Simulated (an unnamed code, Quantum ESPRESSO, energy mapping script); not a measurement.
# MnS (Browneite): exchange couplings from total energies

Wanted: the magnetic order of MnS (Browneite), its couplings and an estimate of its ordering temperature, by PBE+U (4 eV), QE, PseudoDojo.

Program: Quantum ESPRESSO 7.5. Level of theory: PBE with U = 4 eV on Mn d, ortho-atomic projectors; plane waves, U on orthogonalised atomic orbitals unless named otherwise, collinear spin, no spin–orbit coupling. Results are calculated unless marked as measured.

**1. Set-up**

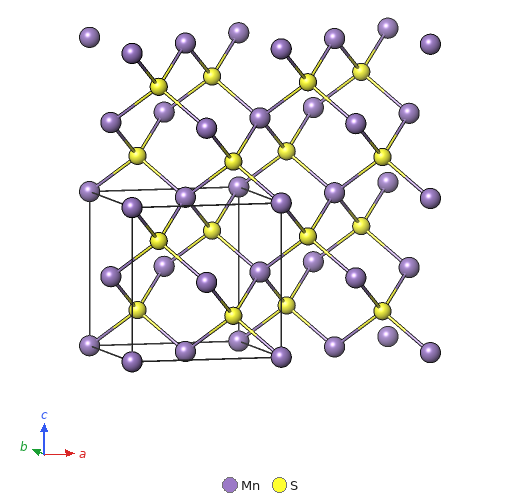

The cell as given, slightly off an axis (manganese light purple, sulfur yellow). 2×1×2 cells are drawn. This picture shows the conventional cell, with its axes. Bonds to atoms that aren't drawn are left out. Some periodic images of atoms are drawn too.

As a file:

```cif
data_structure
_symmetry_space_group_name_H-M 'F-43m'
_symmetry_Int_Tables_number 216
_cell_length_a 5.6000
_cell_length_b 5.6000
_cell_length_c 5.6000
_cell_angle_alpha 90.000
_cell_angle_beta 90.000
_cell_angle_gamma 90.000
_cell_volume 175.62
loop_
_atom_site_label
_atom_site_type_symbol
_atom_site_symmetry_multiplicity
_atom_site_Wyckoff_symbol
_atom_site_fract_x
_atom_site_fract_y
_atom_site_fract_z
_atom_site_occupancy
Mn1 Mn 4 a 0.00000 0.00000 0.00000 1
S1 S 4 d 0.25000 0.25000 0.75000 1
```

A Hubbard U penalises fractional filling of the shell. It raises the cost of virtual hops to the neighbours, so couplings that rest on such hops usually weaken. These runs use Quantum ESPRESSO.

**2. Order 1: parallel, cell A of 4 atoms**

The parallel order is the zero of energy for this cell and mesh.

The potential files are PseudoDojo's for PBE; pw.x takes the functional from them.

Contents of pw.in:

```
&control
  calculation = 'scf'
  prefix = 'pw'
  outdir = './tmp/'
  pseudo_dir = './pseudo/'
  verbosity = 'low'
/
&system
  ibrav = 0
  nat = 4
  ntyp = 2
  ecutwfc = 84.0001
  ecutrho = 336
  nbnd = 38
  occupations = 'smearing'
  smearing = 'fd'
  degauss = 0.00367493
  nspin = 2
  starting_magnetization(1) = 0.3000
/
&electrons
  conv_thr = 1.0e-08
  electron_maxstep = 120
  mixing_beta = 0.3
  mixing_mode = 'plain'
/
ATOMIC_SPECIES
  Mn 54.9380 Mn.upf
  S 32.0600 S.upf
CELL_PARAMETERS angstrom
  0.00000000 -2.80000000 -2.80000000
  0.00000000 2.80000000 -2.80000000
  5.60000000 0.00000000 0.00000000
ATOMIC_POSITIONS crystal
  Mn 0.50000000 0.50000000 0.50000000
  Mn 0.00000000 0.00000000 0.00000000
  S 0.00000000 0.50000000 0.75000000
  S 0.50000000 0.00000000 0.25000000
K_POINTS automatic
  5 5 4 0 0 0
HUBBARD {ortho-atomic}
U Mn-3d 4
```

The run is started by

```console
> OMP_NUM_THREADS=1 mpirun -n 4 pw.x -nk 4 -in pw.in > pw.out
```

The program printed:

```text
Program PWSCF v.7.5 starts
[...]
Message from routine set_cutoff:
     ecutrho < 4*ecutwfc, are you sure?
[...]
unit-cell volume          =     592.5578 (a.u.)^3
     number of atoms/cell      =            4
[...]
number of electrons       =        42.00
     number of Kohn-Sham states=           38
     kinetic-energy cutoff     =      84.0001  Ry
     charge density cutoff     =     336.0000  Ry
     scf convergence threshold =      1.0E-08
[...]
Exchange-correlation= PBE
[...]
Hubbard projectors: ortho-atomic
     Hubbard parameters of DFT+U (Dudarev formulation) in eV:
[...]
atomic species   magnetization
[...]
8 Sym. Ops. (no inversion) found
[...]
number of k points=    18  Fermi-Dirac smearing, width (Ry)=  0.0037
[...]
Number of occupied Hubbard levels =   10.0000
     Atomic wfc used for Hubbard projectors are orthogonalized
[...]
iteration #  1     ecut=    84.00 Ry     beta= 0.30
[...]
Number of occupied Hubbard levels =   10.4204
[...]
total energy              =    -479.84542260 Ry
     estimated scf accuracy    <       0.23974035 Ry
     total magnetization       =    10.00 Bohr mag/cell
     absolute magnetization    =    10.00 Bohr mag/cell
     iteration #  2     ecut=    84.00 Ry     beta= 0.30
[...]
total energy              =    -479.86878326 Ry
     estimated scf accuracy    <       0.07048625 Ry
     total magnetization       =    10.00 Bohr mag/cell
     absolute magnetization    =    10.00 Bohr mag/cell
     iteration #  3     ecut=    84.00 Ry     beta= 0.30
[...]
total energy              =    -479.88139297 Ry
     estimated scf accuracy    <       0.01138250 Ry
     total magnetization       =    10.00 Bohr mag/cell
     absolute magnetization    =    10.00 Bohr mag/cell
     iteration #  4     ecut=    84.00 Ry     beta= 0.30
[...]
total energy              =    -479.88347828 Ry
     estimated scf accuracy    <       0.00225427 Ry
     total magnetization       =    10.00 Bohr mag/cell
     absolute magnetization    =    10.00 Bohr mag/cell
     iteration #  5     ecut=    84.00 Ry     beta= 0.30
[...]
total energy              =    -479.88374031 Ry
     estimated scf accuracy    <       0.00004027 Ry
     total magnetization       =    10.00 Bohr mag/cell
     absolute magnetization    =    10.00 Bohr mag/cell
     iteration #  6     ecut=    84.00 Ry     beta= 0.30
[...]
total energy              =    -479.88375717 Ry
     estimated scf accuracy    <       0.00000652 Ry
     total magnetization       =    10.00 Bohr mag/cell
     absolute magnetization    =    10.00 Bohr mag/cell
     iteration #  7     ecut=    84.00 Ry     beta= 0.30
[...]
total energy              =    -479.88375826 Ry
     estimated scf accuracy    <       0.00000094 Ry
     total magnetization       =    10.00 Bohr mag/cell
     absolute magnetization    =    10.00 Bohr mag/cell
     iteration #  8     ecut=    84.00 Ry     beta= 0.30
[...]
total energy              =    -479.88375868 Ry
     estimated scf accuracy    <       0.00000037 Ry
     total magnetization       =    10.00 Bohr mag/cell
     absolute magnetization    =    10.00 Bohr mag/cell
     iteration #  9     ecut=    84.00 Ry     beta= 0.30
[...]
total energy              =    -479.88375868 Ry
     estimated scf accuracy    <       0.00000006 Ry
     total magnetization       =    10.00 Bohr mag/cell
     absolute magnetization    =    10.00 Bohr mag/cell
     iteration # 10     ecut=    84.00 Ry     beta= 0.30
[...]
Magnetic moment per site  (integrated on atomic sphere of radius R)
     atom   1 (R=0.253)  charge= 12.9038  magn=  4.3617
     atom   2 (R=0.253)  charge= 12.9044  magn=  4.3620
     atom   3 (R=0.253)  charge=  4.2556  magn=  0.0520
     atom   4 (R=0.253)  charge=  4.2556  magn=  0.0520
     End of self-consistent calculation
     =================== HUBBARD OCCUPATIONS ===================
     ------------------------ ATOM    1 ------------------------
     Tr[ns(  1)] (up, down, total) =   4.97315  0.25846  5.23160
     Atomic magnetic moment for atom   1 =   4.71469
     SPIN  1
     eigenvalues:
       0.993  0.993  0.993  0.996  0.997
     eigenvectors (columns):
      -0.000 -0.000  0.000  0.500 -0.866
       0.000 -0.238  0.971 -0.000  0.000
       1.000  0.000 -0.000 -0.000 -0.000
      -0.000  0.000 -0.000 -0.866 -0.500
      -0.000  0.971  0.238  0.000 -0.000
     occupation matrix ns (before diag.):
       0.997 -0.000  0.000  0.000  0.000
      -0.000  0.993 -0.000  0.000  0.000
       0.000 -0.000  0.993  0.000  0.000
       0.000  0.000  0.000  0.996 -0.000
[...]
SPIN  2
     eigenvalues:
[...]
eigenvectors (columns):
[...]
occupation matrix ns (before diag.):
[...]
------------------------ ATOM    2 ------------------------
     Tr[ns(  2)] (up, down, total) =   4.97315  0.25846  5.23160
     Atomic magnetic moment for atom   2 =   4.71469
     SPIN  1
     eigenvalues:
[...]
eigenvectors (columns):
[...]
occupation matrix ns (before diag.):
[...]
SPIN  2
     eigenvalues:
[...]
eigenvectors (columns):
[...]
occupation matrix ns (before diag.):
       0.023 -0.000  0.000  0.000  0.000
      -0.000  0.071 -0.000  0.000  0.000
       0.000 -0.000  0.071  0.000  0.000
       0.000  0.000  0.000  0.023 -0.000
       0.000  0.000  0.000 -0.000  0.071
     Number of occupied Hubbard levels =   10.4632
 ------ SPIN UP ------------
          k = 0.0000 0.0000 0.0000 (  7731 PWs)   bands (ev):
   -74.7353 -74.7351 -43.6411 -43.6392 -43.6392 -43.6380 -43.6379 -43.6379
    -6.2152  -5.4192   0.7742   0.9512   0.9512   0.9515   1.6810   1.6810
     1.9096   1.9097   2.1007   2.1312   3.3710   4.6705   4.6705   7.1756
     7.1756   7.1759   8.5060  10.1274  11.7802  13.3264  13.3264  13.3271
    16.6929  18.0655  18.0658  18.2303  18.2303  18.9728
          k = 0.1768 0.0000 0.0000 (  7703 PWs)   bands (ev):
   -74.7352 -74.7351 -43.6407 -43.6390 -43.6390 -43.6385 -43.6381 -43.6381
    -6.1054  -5.5435   0.7899   0.9048   1.0260   1.0260   1.5253   1.5253
     1.8635   1.8899   1.9374   2.0726   4.0335   5.0332   5.0332   6.3148
     6.7642   6.7642   9.5648  10.3286  11.9118  12.7708  13.8416  13.8416
    15.7887  16.4022  16.8346  16.8346  18.1660  18.7954
          k =-0.3536 0.0000-0.0000 (  7790 PWs)   bands (ev):
   -74.7352 -74.7352 -43.6396 -43.6396 -43.6386 -43.6386 -43.6386 -43.6386
    -5.8314  -5.8314   0.8282   0.8282   1.2390   1.2390   1.2390   1.2390
[...]
15.1234  15.1234  15.1234  15.1234  18.4443  18.4443
          k = 0.0000 0.1414-0.1414 (  7700 PWs)   bands (ev):
[...]
15.8416  16.4093  16.8374  17.1671  17.5543  19.1675
          k = 0.1768 0.1414-0.1414 (  7691 PWs)   bands (ev):
[...]
14.6265  15.6564  16.9816  17.3686  17.5740  18.5872
          k =-0.3536 0.1414-0.1414 (  7686 PWs)   bands (ev):
[...]
14.5855  14.5855  16.7313  16.7313  18.5891  18.5891
          k = 0.0000 0.2828-0.2828 (  7676 PWs)   bands (ev):
[...]
14.5021  14.9685  16.4429  17.5863  17.8246  18.9651
          k = 0.1768 0.2828-0.2828 (  7695 PWs)   bands (ev):
[...]
14.4039  14.8759  17.4408  18.1857  18.3562  18.6116
          k =-0.3536 0.2828-0.2828 (  7682 PWs)   bands (ev):
[...]
14.4178  14.4178  18.2306  18.2306  18.8861  18.8861
          k = 0.0000 0.0000-0.2828 (  7715 PWs)   bands (ev):
[...]
14.6068  15.0182  15.3971  18.3158  18.6126  20.1477
          k = 0.1768 0.0000-0.2828 (  7699 PWs)   bands (ev):
[...]
k =-0.3536 0.0000-0.2828 (  7688 PWs)   bands (ev):
[...]
k = 0.0000 0.1414-0.4243 (  7724 PWs)   bands (ev):
[...]
k = 0.1768 0.1414-0.4243 (  7710 PWs)   bands (ev):
[...]
k =-0.3536 0.1414-0.4243 (  7720 PWs)   bands (ev):
[...]
k = 0.0000 0.0000-0.5657 (  7716 PWs)   bands (ev):
[...]
k = 0.1768 0.0000-0.5657 (  7721 PWs)   bands (ev):
[...]
k =-0.3536 0.0000-0.5657 (  7706 PWs)   bands (ev):
[...]
------ SPIN DOWN ----------
          k = 0.0000 0.0000 0.0000 (  7731 PWs)   bands (ev):
[...]
k = 0.1768 0.0000 0.0000 (  7703 PWs)   bands (ev):
[...]
k =-0.3536 0.0000-0.0000 (  7790 PWs)   bands (ev):
[...]
k =-0.3536 0.1414-0.1414 (  7686 PWs)   bands (ev):
[...]
k =-0.3536 0.2828-0.2828 (  7682 PWs)   bands (ev):
[...]
k = 0.1768 0.0000-0.2828 (  7699 PWs)   bands (ev):
[...]
k =-0.3536 0.0000-0.2828 (  7688 PWs)   bands (ev):
[...]
k = 0.0000 0.1414-0.4243 (  7724 PWs)   bands (ev):
[...]
k = 0.1768 0.1414-0.4243 (  7710 PWs)   bands (ev):
[...]
15.9253  16.3279  18.0998  18.4374  19.7378  19.7575
          k =-0.3536 0.1414-0.4243 (  7720 PWs)   bands (ev):
[...]
15.8014  15.8014  18.7324  18.7324  19.6406  19.6406
          k = 0.0000 0.0000-0.5657 (  7716 PWs)   bands (ev):
[...]
17.3730  18.1504  18.1505  19.1288  19.5351  20.3700
          k = 0.1768 0.0000-0.5657 (  7721 PWs)   bands (ev):
[...]
10.8907  10.9383  12.8670  12.9758  13.9801  14.2022  15.5806  16.4405
    16.9191  17.3845  18.2198  18.3582  19.7721  20.3696
          k =-0.3536 0.0000-0.5657 (  7706 PWs)   bands (ev):
   -70.1688 -70.1688 -38.7943 -38.7943 -38.7932 -38.7932 -38.7922 -38.7922
    -5.1057  -5.1057   3.1193   3.1193   3.4634   3.4634   4.3435   4.3435
     9.1185   9.1185   9.8013   9.8013  10.3528  10.3528  10.7261  10.7261
    11.1160  11.1160  13.7197  13.7197  14.1712  14.1712  14.9475  14.9475
    16.4464  16.4464  18.6591  18.6591  19.6495  19.6495
     the Fermi energy is     7.8674 ev
!    total energy              =    -479.88375870 Ry
     estimated scf accuracy    <          3.1E-09 Ry
     smearing contrib. (-TS)   =      -0.00000000 Ry
     internal energy E=F+TS    =    -479.88375870 Ry
     The total energy is F=E-TS. E is the sum of the following terms:
     one-electron contribution =    -304.88094062 Ry
     hartree contribution      =     164.64334337 Ry
     xc contribution           =     -86.28766855 Ry
     ewald contribution        =    -253.43760863 Ry
     Hubbard energy            =       0.07911572 Ry
     total magnetization       =    10.00 Bohr mag/cell
     absolute magnetization    =    10.00 Bohr mag/cell
     convergence has been achieved in  10 iterations
=------------------------------------------------------------------------------=
   JOB DONE.
=------------------------------------------------------------------------------=
```

It took 44 s on 4 MPI ranks of Intel Xeon Platinum 8559C (Emerald Rapids), shared host; peak memory 0.69 GiB; 2.9 min of CPU time.

Spin moment in the sphere by atom:

```
atom  spin moment in the sphere (μB)
 Mn1                            4.36
 Mn2                            4.36
  S3                            0.05
  S4                            0.05
```

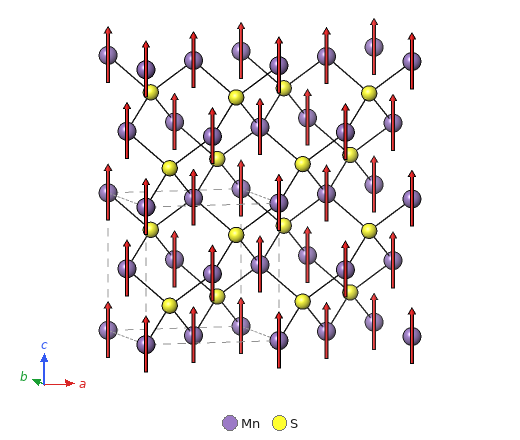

Spin moment in the sphere as arrows, the longest 4.36 μB. Up and down stand for the sign. Arrows give size and sign along the axis of quantisation, drawn up and down the page. Bonds to atoms that aren't drawn are left out. 2×1×2 conventional cells are drawn. Some periodic images of atoms are drawn too.

The run ends ferromagnetic.

**3. Compensated +− start in cell A (4 atoms)**

This order reverses 8 of the 12 neighbours at 3.96 Å and 0 of the 6 neighbours at 5.60 Å, counted for an average magnetic atom.

pw.in: that of step 2 with these lines changed.

```diff
@@ -10,6 +10,6 @@
   nat = 4
-  ntyp = 2
+  ntyp = 3
   ecutwfc = 84.0001
   ecutrho = 336
-  nbnd = 38
+  nbnd = 33
   occupations = 'smearing'
@@ -19,2 +19,3 @@
   starting_magnetization(1) = 0.3000
+  starting_magnetization(2) = -0.3000
 /
@@ -27,3 +28,4 @@
 ATOMIC_SPECIES
-  Mn 54.9380 Mn.upf
+  Mn1 54.9380 Mn.upf
+  Mn2 54.9380 Mn.upf
   S 32.0600 S.upf
@@ -34,4 +36,4 @@
 ATOMIC_POSITIONS crystal
-  Mn 0.50000000 0.50000000 0.50000000
-  Mn 0.00000000 0.00000000 0.00000000
+  Mn1 0.50000000 0.50000000 0.50000000
+  Mn2 0.00000000 0.00000000 0.00000000
   S 0.00000000 0.50000000 0.75000000
@@ -41,2 +43,3 @@
 HUBBARD {ortho-atomic}
-U Mn-3d 4
+U Mn1-3d 4
+U Mn2-3d 4
```

The program printed:

```text
[banner, memory and clock lines left out]
Program PWSCF v.7.5 starts
[...]
Message from routine set_cutoff:
     ecutrho < 4*ecutwfc, are you sure?
[...]
unit-cell volume          =     592.5578 (a.u.)^3
     number of atoms/cell      =            4
[...]
number of electrons       =        42.00
     number of Kohn-Sham states=           33
     kinetic-energy cutoff     =      84.0001  Ry
     charge density cutoff     =     336.0000  Ry
     scf convergence threshold =      1.0E-08
[...]
Exchange-correlation= PBE
[...]
Hubbard projectors: ortho-atomic
     Hubbard parameters of DFT+U (Dudarev formulation) in eV:
[...]
atomic species   magnetization
[...]
8 Sym. Ops. (no inversion) found
[...]
number of k points=    18  Fermi-Dirac smearing, width (Ry)=  0.0037
[...]
Number of occupied Hubbard levels =   10.0000
     Atomic wfc used for Hubbard projectors are orthogonalized
[...]
iteration #  1     ecut=    84.00 Ry     beta= 0.30
[...]
Number of occupied Hubbard levels =   10.4780
[...]
total energy              =    -479.86079024 Ry
     estimated scf accuracy    <       0.23235557 Ry
     total magnetization       =    -0.00 Bohr mag/cell
     absolute magnetization    =     9.60 Bohr mag/cell
     iteration #  2     ecut=    84.00 Ry     beta= 0.30
[...]
total energy              =    -479.88384164 Ry
     estimated scf accuracy    <       0.06905562 Ry
     total magnetization       =    -0.00 Bohr mag/cell
     absolute magnetization    =     9.55 Bohr mag/cell
     iteration #  3     ecut=    84.00 Ry     beta= 0.30
[...]
total energy              =    -479.89605028 Ry
     estimated scf accuracy    <       0.01176154 Ry
     total magnetization       =    -0.00 Bohr mag/cell
     absolute magnetization    =     9.59 Bohr mag/cell
[...]
total energy              =    -479.89853857 Ry
[...]
iteration # 10     ecut=    84.00 Ry     beta= 0.30
[...]
total energy              =    -479.89853860 Ry
     estimated scf accuracy    <       0.00000003 Ry
     total magnetization       =     0.00 Bohr mag/cell
     absolute magnetization    =     9.66 Bohr mag/cell
     iteration # 11     ecut=    84.00 Ry     beta= 0.30
[...]
Magnetic moment per site  (integrated on atomic sphere of radius R)
     atom   1 (R=0.253)  charge= 12.9091  magn=  4.2940
[...]
eigenvectors (columns):
[...]
occupation matrix ns (before diag.):
[...]
------------------------ ATOM    2 ------------------------
     Tr[ns(  2)] (up, down, total) =   0.30495  4.96483  5.26979
     Atomic magnetic moment for atom   2 =  -4.65988
     SPIN  1
     eigenvalues:
[...]
eigenvectors (columns):
[...]
occupation matrix ns (before diag.):
[...]
SPIN  2
     eigenvalues:
[...]
eigenvectors (columns):
[...]
occupation matrix ns (before diag.):
[...]
-0.000  0.000  0.000  0.996 -0.000
       0.000  0.000  0.000 -0.000  0.991
     Number of occupied Hubbard levels =   10.5396
 ------ SPIN UP ------------
          k = 0.0000 0.0000 0.0000 (  7731 PWs)   bands (ev):
   -74.6839 -70.1755 -43.5904 -43.5817 -43.5817 -38.8013 -38.8013 -38.7975
    -6.1383  -5.2850   1.2199   1.3367   1.3367   1.5177   2.0623   3.1397
     4.2280   4.2280   5.7250   6.0716   6.0716   8.8936   9.6572   9.8691
[...]
16.9813
          k = 0.1768 0.0000 0.0000 (  7703 PWs)   bands (ev):
[...]
16.1789
          k =-0.3536 0.0000-0.0000 (  7790 PWs)   bands (ev):
[...]
15.6130
          k = 0.0000 0.1414-0.1414 (  7700 PWs)   bands (ev):
[...]
k = 0.1768 0.1414-0.1414 (  7691 PWs)   bands (ev):
[...]
k =-0.3536 0.1414-0.1414 (  7686 PWs)   bands (ev):
[...]
k = 0.0000 0.2828-0.2828 (  7676 PWs)   bands (ev):
[...]
k =-0.3536 0.2828-0.2828 (  7682 PWs)   bands (ev):
[...]
------ SPIN DOWN ----------
          k = 0.0000 0.0000 0.0000 (  7731 PWs)   bands (ev):
[...]
k = 0.1768 0.0000 0.0000 (  7703 PWs)   bands (ev):
[...]
k =-0.3536 0.1414-0.4243 (  7720 PWs)   bands (ev):
[...]
k = 0.0000 0.0000-0.5657 (  7716 PWs)   bands (ev):
[...]
k = 0.1768 0.0000-0.5657 (  7721 PWs)   bands (ev):
[...]
16.5032
          k =-0.3536 0.0000-0.5657 (  7706 PWs)   bands (ev):
[...]
3.0163   3.7232   4.0827   4.6339   4.8001   9.6360   9.6940  10.2376
    10.3652  10.6469  12.8803  12.9939  13.0787  14.0284  14.2088  14.7772
    15.9498
     the Fermi energy is     7.3461 ev
!    total energy              =    -479.89853860 Ry
     estimated scf accuracy    <          2.9E-10 Ry
     smearing contrib. (-TS)   =      -0.00000000 Ry
     internal energy E=F+TS    =    -479.89853860 Ry
     The total energy is F=E-TS. E is the sum of the following terms:
     one-electron contribution =    -304.96727314 Ry
     hartree contribution      =     164.66604820 Ry
     xc contribution           =     -86.25315161 Ry
     ewald contribution        =    -253.43760863 Ry
     Hubbard energy            =       0.09344657 Ry
     total magnetization       =    -0.00 Bohr mag/cell
     absolute magnetization    =     9.66 Bohr mag/cell
     convergence has been achieved in  11 iterations
```

It took 41 s on 4 MPI ranks; peak memory 0.65 GiB; 2.7 min of CPU time.

Spin moment in the sphere by atom:

```
atom  spin moment in the sphere (μB)
 Mn1                            4.29
 Mn2                           -4.29
  S3                            0.00
  S4                            0.00
```

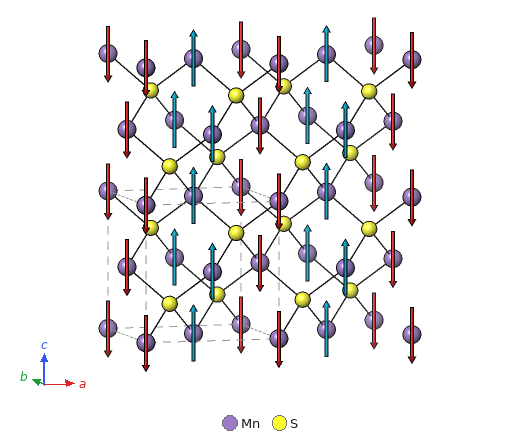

Spin moment in the sphere as arrows, the longest 4.29 μB. Up and down stand for the sign. Arrows give size and sign along the axis of quantisation, drawn up and down the page. The two directions have two colours. Bonds to atoms that aren't drawn are left out. 2×1×2 conventional cells are drawn. Some periodic images of atoms are drawn too.

The run ends antiferromagnetic, 100.55 meV a magnetic atom below the parallel order of its cell.

(Part 1 of 2 ends here.)

[Logs and program files are shortened in this print: banners, set-up blocks, solver, clock and traceback lines can be left out without a mark of their own.]

[Logs are printed without paths, hosts, clocks, repeated set-up lines and the standing remarks that a program may print on its own settings, such as how far it seeks lower states.]

[Hosts, paths, dates, database ids (printed as entryN), source tags and the programs' standing remarks are cut or masked in the printed files.]

[Where a cell is said to come from a database of computed structures, the database is the Materials Project.]
